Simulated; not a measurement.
# Phonons of InAs under compression and expansion

InAs, cubic, space group F4̄3m (No. 216), with a = 6.087 Å. Phonons computed with PBEsol in the unnamed code at this volume V and at 0.97 and 1.03 V.

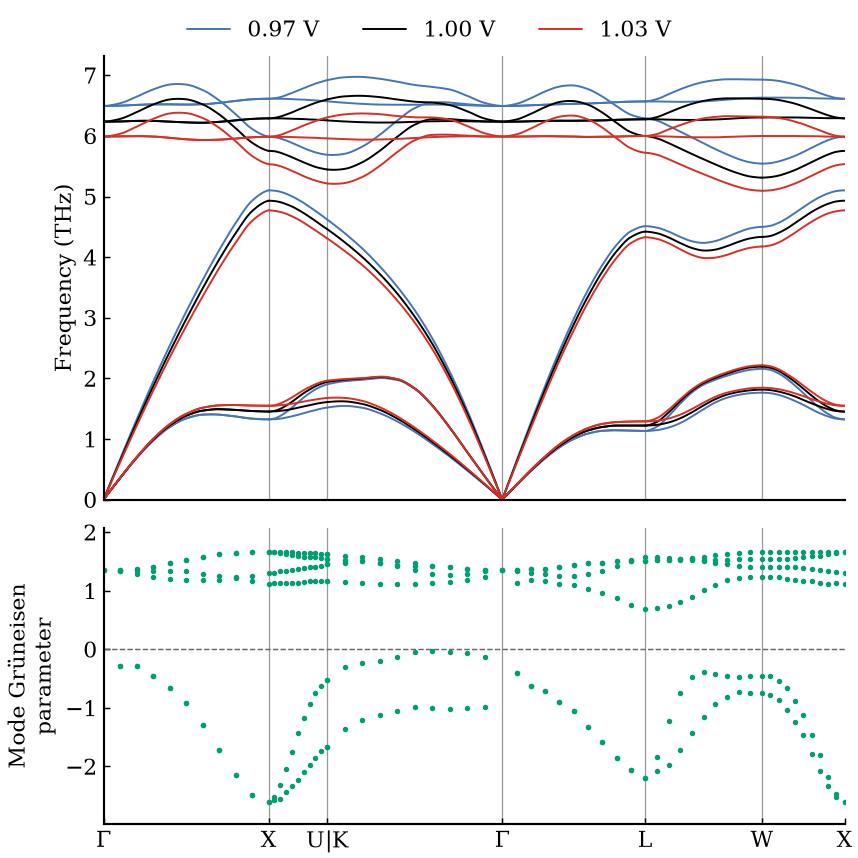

From 97 to 103 % of the volume the highest frequency goes from 6.97 THz to 6.38 THz. Not every branch softens on expansion: branch 1 between Γ and L, about 30 % of the way from Γ hardens. The lower panel gives the mode Grüneisen parameters, −d ln ω / d ln V, one dot for each branch and wavevector. Their median on this path is 1.27. The lowest, −2.6, is negative: that mode hardens when the crystal expands.

Measured cost of this study's runs, whether or not they are used above (unnamed code, PBEsol, InAs, 2 atoms, cutoff 420 eV), all on 4 threads of Intel Xeon 6975P-C (Granite Rapids), shared host:

| run | k-mesh | q-mesh | runs | wall time |
| --- | --- | --- | --- | --- |
| SCF | 6×6×6 | – | 1 | 0.62 s |
| cell relaxation | 12×12×12 | – | 2 | 5.5 to 8 s each |
| DFPT phonons | 12×12×12 | – | 1 | 11 s |
| DFPT phonons | 12×12×12 | 4×4×4 | 3 | 3.5 to 3.9 min each |
| SCF | 12×12×12 | – | 2 | 1.2 to 1.3 s each |
